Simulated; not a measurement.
**MnF2: optical spectrum from first principles**

Wanted: where MnF2 starts to absorb, how strongly, and its refractive index.

Method: DFT, PBE, plane-wave PAW, default files, scalar-relativistic, independent-particle optical response without local fields.

In doubt: warnings of the run leave room for a lower electronic state, so energies may not be the lowest and differences between runs may mislead.

### Step 1. Starting point

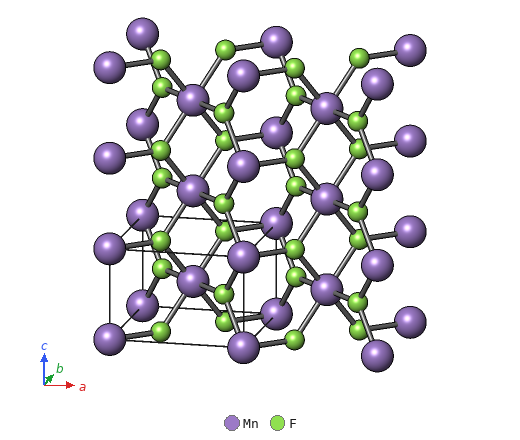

Start, viewed slightly off an axis; manganese light purple, fluorine green. 2×1×3 cells are drawn. Some periodic images of atoms are drawn too.

Structure file:

```cif
data_structure
_symmetry_space_group_name_H-M 'P4_2/mnm'
_symmetry_Int_Tables_number 136
_cell_length_a 4.8738
_cell_length_b 4.8738
_cell_length_c 3.3107
_cell_angle_alpha 90.000
_cell_angle_beta 90.000
_cell_angle_gamma 90.000
_cell_volume 78.64
loop_
_atom_site_label
_atom_site_type_symbol
_atom_site_symmetry_multiplicity
_atom_site_Wyckoff_symbol
_atom_site_fract_x
_atom_site_fract_y
_atom_site_fract_z
_atom_site_occupancy
Mn1 Mn 2 a 0.50000 0.50000 0.50000 1
F1 F 4 f 0.80530 0.19470 0.50000 1
```

### Step 2. Spectrum

With the density converged, the vertical transitions are summed over the zone.

input.yaml

```yaml
crystal:
  lattice:
    - [4.8738, 0.0, 0.0]
    - [0.0, 4.8738, 0.0]
    - [0.0, 0.0, 3.3107]
  atoms:
    - { symbol: Mn, position: [0.5, 0.5, 0.5], spin: 4.0 }
    - { symbol: Mn, position: [0.0, 0.0, 0.0], spin: 4.0 }
    - { symbol: F, position: [0.8053, 0.1947, 0.5] }
    - { symbol: F, position: [0.6947, 0.6947, 0.0] }
    - { symbol: F, position: [0.1947, 0.8053, 0.5] }
    - { symbol: F, position: [0.3053, 0.3053, 0.0] }
magnetization:
  spin_polarized: true
kpoints:
  mp_grid: { grid: [5, 5, 7] }
scf:
  occupations: { method: fermi_dirac, width: 0.05 }
hamiltonian:
  xc: pbe
  pseudopotentials: { kind: paw }
output:
  optics:
    e_range: [0, 20]
    de: 0.05
    sigma: 0.15
    nscf_kmesh: { grid: [6, 6, 6] }
    bands: { spectra_wanted_up_to: 20 }
```

Started as:

```console
$ dft run input.yaml --threads 4 --pin off --max-ram 8192MiB --backend cpu --events-out ev --progress --plain --runs-dir out
```

Numbers of over 12 decimals in the logs are rounded to 6 here.

The log of the run:

```text
Engine: dft, x86_64-unknown-linux-gnu
Pseudopotentials: kind: paw
Pseudopotential: Mn, paw, valence charge 15, recommended cutoff 420 eV (normal), Mn.paw
Pseudopotential: F, paw, valence charge 7, recommended cutoff 420 eV (normal), F.paw
Functional definition: PBE
  parameter kappa = 0.804
  parameter beta = 0.066725
  exchange = pbe_x(kappa = kappa, mu = beta*pi^2/3)
  correlation = pbe_c(beta = beta)
Crystal: 6 atoms, lattice volume = 78.642 Å³
Basis set: ecut = 420 eV, 1519 PW (Γ)
Bands: 40, of which v1, the nominal top of the filled ones, is band 29 counted from 1 (28 counted from 0)
Symmetry: 16 space group operations
Space group: P42/mnm (ITA 136), of the structure as read, at distance tolerance 4.3e-5 Å
Magnetic group: BNS 136.495 (UNI 1155), of the structure as read, at distance tolerance 4.3e-5 Å
k-points: 24 of 175
Non-local potential: Mn, projectors of the file, l = 0: 3, l = 1: 2, l = 2: 3, l = 3: 1
Non-local potential: F, projectors of the file, l = 0: 2, l = 1: 2, l = 2: 1
PAW form: soft (Blöchl's): semilocal exchange-correlation on the pseudo side does not see the compensation charge
PAW one-centre angular grid: Mn, 590 points (default); XC on 64 Gauss nodes
PAW one-centre angular grid: F, 110 points (default); XC on 64 Gauss nodes
Initial density: superposition of atomic densities (chi_scale 0.1, normalization cell, long waves kept (reshape's long-wave potential 0.01 eV rms))
Starting moments: Σ|m| = 8 μB on 2 of 6 sites
Initial wavefunctions: pseudopotential atomic-orbital guess
Functional: x = pbe(κ = 0.804, μ = 0.219515), c = pbe(β = 0.066725)
SCF iter   1: F=—  HF=-11043.816565 eV  |F-HF|=—  |Δ(HF+E_count)|=         —  Δρ=1.87e-1 (↑1.79e-1 ↓1.87e-1)  dr2=9.50e1  dr2_m=3.78e-1  M=7.729 μB ∫|m|=7.729 μB  β_m=0.30  ethr=3.10e-3  ⟨swp⟩=5.5  Hψ=6978  notcnv=0  defer=1
Mixer restart at iter 1: flushing history
preconditioner: auto → Kerker (q_TF=auto, 2.593 Å⁻¹)  [metal: Δε(μ)=0.003 eV  Ē_g=11.705 eV  σ=0.050 eV  W_gap=0.01  n_scr=22 (ndim 8)  ℏωp=27.1 eV  f_vac=0.063  D(μ)=13.78/eV (n_scr^D=232)]
spin=Collinear: Kerker preconditioning applied to the charge; magnetization (m = ρ↑ − ρ↓) channel mixes plain (no charge-response kernel on spin).
SCF iter   2: F=—  HF=-11036.457013 eV  |F-HF|=—  |Δ(HF+E_count)|=    7.36e0  Δρ=1.03e-1 (↑1.03e-1 ↓3.79e-2)  dr2=6.71e0  dr2_m=3.15e0  M=10.000 μB ∫|m|=10.000 μB  β_m=0.33  ethr=3.10e-3  ⟨swp⟩=3.7  Hψ=4815  notcnv=0  defer=118
preconditioner: auto → Resta (q_TF=auto, 2.593 Å⁻¹)  ε∞=5.2  [insulator: Δε(μ)=1.098 eV  Ē_g=13.279 eV  σ=0.050 eV  W_gap=1.00  n_scr=22 (ndim 8)  ℏωp=27.1 eV  f_vac=0.057  D(μ)=0.00/eV (n_scr^D=0)  ε∞_Penn≈5.2]
spin=Collinear: Resta preconditioning applied to the charge; magnetization (m = ρ↑ − ρ↓) channel mixes plain (no charge-response kernel on spin).
SCF iter   3: F=—  HF=-11034.861931 eV  |F-HF|=—  |Δ(HF+E_count)|=    1.60e0  Δρ=5.74e-2 (↑5.74e-2 ↓2.77e-2)  dr2=2.29e0  dr2_m=1.09e0  M=10.000 μB ∫|m|=10.000 μB  β_m=0.54  ethr=3.10e-3  ⟨swp⟩=2.3  Hψ=2931  notcnv=0  defer=162
SCF iter   4: F=—  HF=-11033.896243 eV  |F-HF|=—  |Δ(HF+E_count)|=   9.66e-1  Δρ=9.13e-3 (↑8.44e-3 ↓9.13e-3)  dr2=1.54e-1  dr2_m=5.92e-3  M=10.000 μB ∫|m|=10.001 μB  β_m=0.75  ethr=3.10e-3  ⟨swp⟩=2.6  Hψ=3618  notcnv=0  defer=160
SCF iter   5: F=—  HF=-11033.946750 eV  |F-HF|=—  |Δ(HF+E_count)|=         —  Δρ=3.49e-3 (↑3.15e-3 ↓3.49e-3)  dr2=2.23e-2  dr2_m=1.07e-3  M=10.000 μB ∫|m|=10.001 μB  β_m=0.75  ethr=2.66e-4  ⟨swp⟩=3.2  Hψ=3852  notcnv=0  defer=150
Mixer restart at iter 5: flushing history
SCF iter   6: F=—  HF=-11033.952004 eV  |F-HF|=—  |Δ(HF+E_count)|=   5.25e-3  Δρ=1.65e-3 (↑1.65e-3 ↓1.05e-3)  dr2=3.83e-3  dr2_m=5.67e-4  M=10.000 μB ∫|m|=10.001 μB  β_m=0.82  ethr=3.84e-5  ⟨swp⟩=2.5  Hψ=3594  notcnv=0  defer=150
SCF iter   7: F=—  HF=-11033.953549 eV  |F-HF|=—  |Δ(HF+E_count)|=   1.54e-3  Δρ=8.00e-4 (↑8.00e-4 ↓7.05e-4)  dr2=1.62e-3  dr2_m=3.73e-5  M=10.000 μB ∫|m|=10.001 μB  β_m=0.85  ethr=6.61e-6  ⟨swp⟩=2.0  Hψ=3593  notcnv=0  defer=150
SCF iter   8: F=—  HF=-11033.954344 eV  |F-HF|=—  |Δ(HF+E_count)|=   7.94e-4  Δρ=1.91e-4 (↑1.72e-4 ↓1.91e-4)  dr2=1.65e-4  dr2_m=6.33e-7  M=10.000 μB ∫|m|=10.001 μB  β_m=0.92  ethr=2.79e-6  ⟨swp⟩=2.4  Hψ=3336  notcnv=0  defer=150
SCF iter   9: F=—  HF=-11033.954487 eV  |F-HF|=—  |Δ(HF+E_count)|=   1.44e-4  Δρ=1.01e-4 (↑1.01e-4 ↓4.50e-5)  dr2=8.01e-6  dr2_m=9.79e-7  M=10.000 μB ∫|m|=10.001 μB  β_m=0.96  ethr=2.84e-7  ⟨swp⟩=2.0  Hψ=2750  notcnv=0  defer=150
SCF iter  10: F=—  HF=-11033.954490 eV  |F-HF|=—  |Δ(HF+E_count)|=   3.01e-6  Δρ=1.51e-5 (↑1.51e-5 ↓1.12e-5)  dr2=3.72e-7  dr2_m=1.55e-8  M=10.000 μB ∫|m|=10.001 μB  β_m=0.95  ethr=1.38e-8  ⟨swp⟩=2.3  Hψ=2857  notcnv=0  defer=150
SCF iter  11: F=—  HF=-11033.954490 eV  |F-HF|=—  |Δ(HF+E_count)|=   2.06e-7  Δρ=9.12e-6 (↑9.12e-6 ↓6.32e-6)  dr2=9.34e-8  dr2_m=5.00e-9  M=10.000 μB ∫|m|=10.001 μB  β_m=0.92  ethr=6.41e-10  ⟨swp⟩=2.0  Hψ=3214  notcnv=0  defer=150
SCF iter  12: F=—  HF=-11033.954490 eV  |F-HF|=—  |Δ(HF+E_count)|=   5.10e-8  Δρ=2.00e-6 (↑2.00e-6 ↓1.48e-6)  dr2=6.18e-9  dr2_m=1.39e-10  M=10.000 μB ∫|m|=10.001 μB  β_m=0.96  ethr=1.61e-10  ⟨swp⟩=2.0  Hψ=2704  notcnv=0  defer=150
SCF iter  13: F=—  HF=-11033.954490 eV  |F-HF|=—  |Δ(HF+E_count)|=   8.84e-9  Δρ=2.12e-7 (↑1.92e-7 ↓2.12e-7)  dr2=1.18e-10  dr2_m=6.23e-13  M=10.000 μB ∫|m|=10.001 μB  β_m=0.98  ethr=1.06e-11  ⟨swp⟩=2.0  Hψ=2766  notcnv=0  defer=150
SCF iter  14: F=—  HF=-11033.954490 eV  |F-HF|=—  |Δ(HF+E_count)|=  2.51e-10  Δρ=3.20e-8 (↑3.20e-8 ↓2.92e-8)  dr2=2.45e-12  dr2_m=6.23e-14  M=10.000 μB ∫|m|=10.001 μB  β_m=0.99  ethr=1.00e-12  ⟨swp⟩=2.1  Hψ=2358  notcnv=0  defer=150
SCF iter  15: F=-11033.954490 eV  HF=-11033.954490 eV  |F-HF|=7.28e-12  |Δ(HF+E_count)|=  1.09e-11  Δρ=8.14e-9 (↑4.89e-9 ↓8.14e-9)  dr2=7.28e-14  dr2_m=3.55e-15  M=10.000 μB ∫|m|=10.001 μB  ethr=1.00e-12  ⟨swp⟩=7.4  Hψ=6313  notcnv=0
SCF 1 converged in 15 iterations: F = -11033.954490 eV  dr2 = 7.28e-14
  greatest PAW one-centre occupation: 1.005 electrons in one spin orbital (limit 2), on the Mn atom at site 1 (counted from 0), in its partial waves of l = 1
WARN: an SCF from antiferromagnetic starting moments (-4.66, 4.66, 0.00, 0.00, 0.00, 0.00 Bohr magnetons, atom by atom) was not made, by what the run has read of turns of its moments that order reads lower: the deck asks for what bars it, or types moments that do (magnetization.spin_polarized, in the input reference, names some of the keys), or the run goes by scf.lower_state_search: light, the default, which as a rule tries one only behind a close that has lost an order of both signs, or on which an open d or half-filled 4f shell of a PAW file has lost a moment that was set nearer to Hund's than to what is left; [rest of the remark cut]
NSCF: frozen V_eff on 40 k-points
output.optics: what the bands over the 78 summed would add to eps1, eps2 and the energy-loss function is held between a lower and an upper bound (6 Lanczos steps). eps1, eps2 and their loss function (loss_summed_bands) are given on every row as the summed bands alone make them. Along an axis, on a row where the two bounds hold the loss function to about 1 % of the greater of itself and 0.5 % of |1/eps|, its cell (loss_completed) is given, with the completed eps1 and eps2 that it is formed of (a cell that is left empty reads nan in the table and null in the record). The two bounds hold it so along every axis on all 401 rows up to 20.000 eV. [rest of the remark cut]
SCF converged after 15 iterations
Magnetization: 10.0000 μB (34.0000 up, 24.0000 down)
Absolute magnetization: 10.0010 μB (∫|ρ↑−ρ↓|, with the PAW one-centre terms)
Spin contamination: 0.0064 ħ² per cell (⟨S²⟩ above its minimum at these occupations)
Per-site moments (μB) at R_I (Å): [(4.187232, 0.868027), (4.187232, 0.868027), (0.104114, 0.868027), (0.104114, 0.868027), (0.104114, 0.868027), (0.104114, 0.868027)]
Free energy (F): -11033.954490 eV
Harris-Foulkes:  -11033.954490 eV  (|F-HF|=7.28e-12)
Internal energy: -11033.954490 eV  (E = F + TS)
E sigma→0 (E₀):  -11033.954490 eV
Entropy (-TS):   -0.000000 eV (-0.000 meV/atom)
Fermi energy:    7.947223 eV
--- Per-component energies (eV) ---
  E_band       = -815.513685
  E_kinetic    = 1422.571475
  E_local      = -7233.013399  (includes V_loc(G=0)·N_el)
  E_nonlocal   = 808.512978
  E_hartree    = 2883.540883
  E_xc         = -538.458472
  E_vxc        = -689.066837  (∫ρ·V_xc dr)
  E_paw        = -3422.108558  (= ΣΔE_a)
  E_vpaw       = -891.607829  (= ΣTr[D̂ρ^β])
  E_aug_tail   = 0.008171  (compensation charges beyond the density's cutoff)
  E_ewald      = -4955.007567
  E_smearing   = -0.000000  (= −TS)
  E_closure    = 0.000000  (closes the sum)
  Σ components = -11033.954490   (vs F -11033.954490, Δ=0.00e0)
--- Band table (eV; the first three rows and the last of 48) ---
  k-point 0 ↑: bands = [... 25 lower, 4.9762, 5.0315, 5.1105, 5.1105, 5.6152, 5.8194, 6.8235, 6.8235, ... 7 higher]
  k-point 1 ↑: bands = [... 25 lower, 5.0132, 5.0178, 5.1802, 5.1802, 5.7492, 5.7581, 6.6627, 6.6627, ... 7 higher]
  k-point 2 ↑: bands = [... 25 lower, 5.0798, 5.1579, 5.3439, 5.3439, 5.5902, 6.0221, 6.3695, 6.3695, ... 7 higher]
  k-point 23 ↓: bands = [... 25 lower, 9.5236, 9.5627, 9.7176, 9.7223, 9.7703, 10.2422, 10.3666, 10.6989, ... 7 higher]
```

It took 1.7 min on 4 threads of Intel Xeon at 2.50GHz (Skylake/Cascade Lake), shared host; peak memory 1.9 GiB; 5.5 min of CPU time.

This step gave:

- magnetization: 10.000 μB
- absolute magnetization: 10.00 μB
- site moments: 4.187, 4.187, 0.1041, 0.1041, 0.1041, 0.1041 μB
- electronic dielectric constant ε∞, mean over x, y and z (by symmetry where fewer were run): 2.673
- absorption onset, first axis (α over 10⁴ cm⁻¹, or the direct gap if that lies higher): 3.013 eV
- main peak of Im epsilon, first axis: 7.872 eV
- photocurrent from vertical transitions in a film 500 nm thick on a perfect mirror (two passes), AM1.5G, no front reflection, all carriers collected: 8.378 mA/cm²
- least direct gap on the mesh: 1.105 eV
- bands summed: 78
- spectra valid up to: 34.96 eV
- program's estimate of the k-sum error in Im epsilon: 0.08 %
- electrons in the f-sum: 26.50

The Im ε has structure finer than the step of the table below, so its rows give means over 1 eV, whole bins alone (the curve runs from 0 to 20 eV). Peaks (eV: height): E ∥ x or y 7.8: 2.69, 8.9: 2.67, 12.9: 1.42, 17.9: 1.29; E ∥ z 7.2: 2.94, 8.7: 4.66, 13.3: 1.62.

Im ε against photon energy; means over each step:

| photon energy (eV) | E ∥ x or y | E ∥ z |
| --- | --- | --- |
| 1 | 0.00358 | 0.00282 |
| 2 | 0.0398 | 0.0553 |
| 3 | 0.127 | 0.155 |
| 4 | 0.313 | 0.261 |
| 5 | 0.340 | 0.323 |
| 6 | 0.403 | 0.387 |
| 7 | 1.54 | 2.00 |
| 8 | 2.29 | 2.37 |
| 9 | 2.27 | 3.46 |
| 10 | 1.45 | 1.35 |
| 11 | 1.15 | 0.993 |
| 12 | 1.21 | 1.21 |
| 13 | 1.36 | 1.49 |
| 14 | 1.25 | 1.50 |
| 15 | 0.988 | 1.24 |
| 16 | 1.05 | 0.988 |
| 17 | 1.18 | 1.07 |
| 18 | 1.27 | 1.18 |
| 19 | 1.16 | 1.04 |

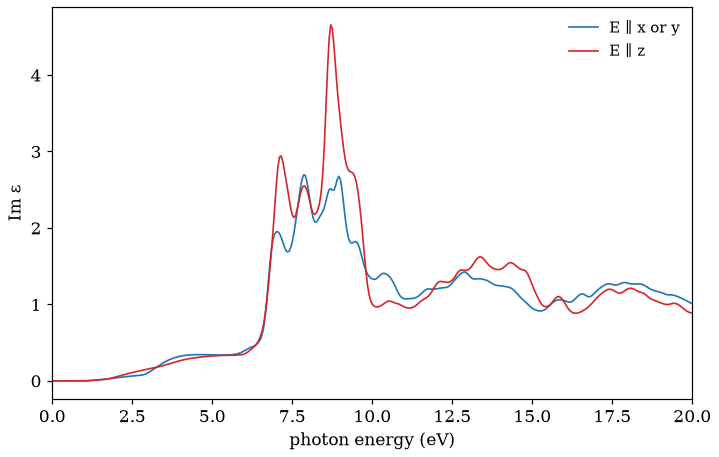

Im ε, plotted against photon energy.

The Re ε by photon energy:

| photon energy (eV) | E ∥ x or y | E ∥ z |
| --- | --- | --- |
| 0 | 2.63 | 2.75 |
| 2 | 2.74 | 2.89 |
| 4 | 2.89 | 3.04 |
| 6 | 3.32 | 3.62 |
| 8 | 2.38 | 2.82 |
| 10 | 1.42 | 0.655 |
| 12 | 1.66 | 1.77 |
| 14 | 1.31 | 1.31 |
| 16 | 1.40 | 1.02 |
| 18 | 1.18 | 1.12 |
| 20 | 0.872 | 0.966 |

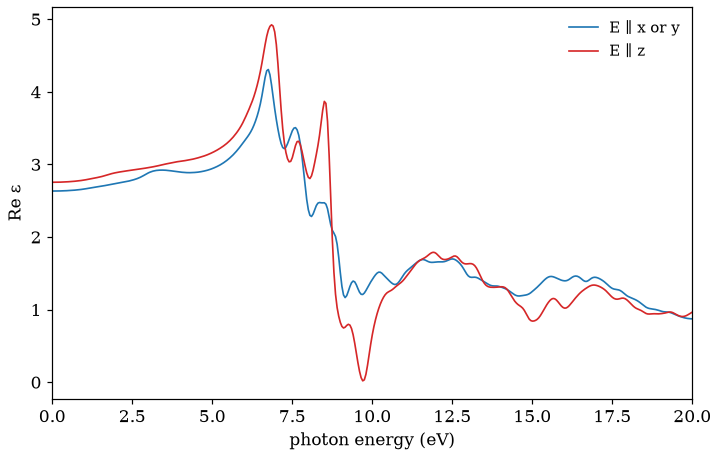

Re ε, plotted against photon energy.

Values under 1 per cm are given as 1. Table of absorption coefficient by photon energy:

| photon energy (eV) | E ∥ x or y (1/cm) | E ∥ z (1/cm) |
| --- | --- | --- |
| 0 | 1 | 1 |
| 2 | 2484 | 3201 |
| 4 | 38393 | 30837 |
| 6 | 65447 | 56189 |
| 8 | 5.9e5 | 5.4e5 |
| 10 | 5.2e5 | 5.3e5 |
| 12 | 5.4e5 | 5.5e5 |
| 14 | 7.1e5 | 8.1e5 |
| 16 | 6.8e5 | 7.5e5 |
| 18 | 9.6e5 | 9.4e5 |
| 20 | 9.7e5 | 8.4e5 |

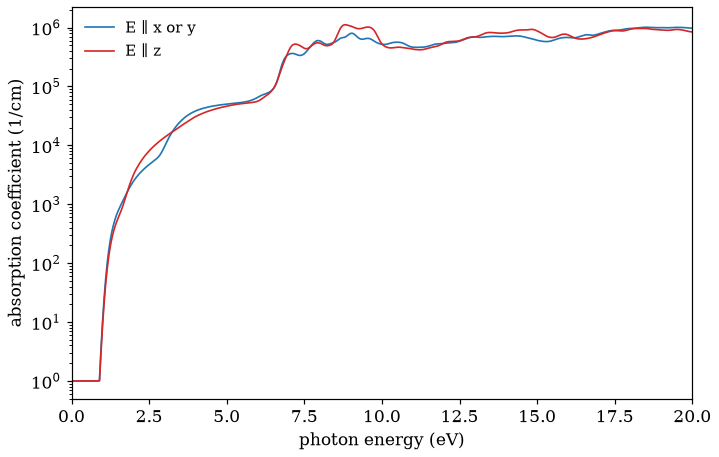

Absorption coefficient, plotted against photon energy.

[end of part 1 of 2]

[Logs are printed without paths, hosts, clocks, repeated set-up lines and the standing remarks that a program may print on its own settings, such as how far it seeks lower states.]

[Hosts, paths, dates, database ids (printed as entryN), source tags and the programs' standing remarks are cut or masked in the printed files.]
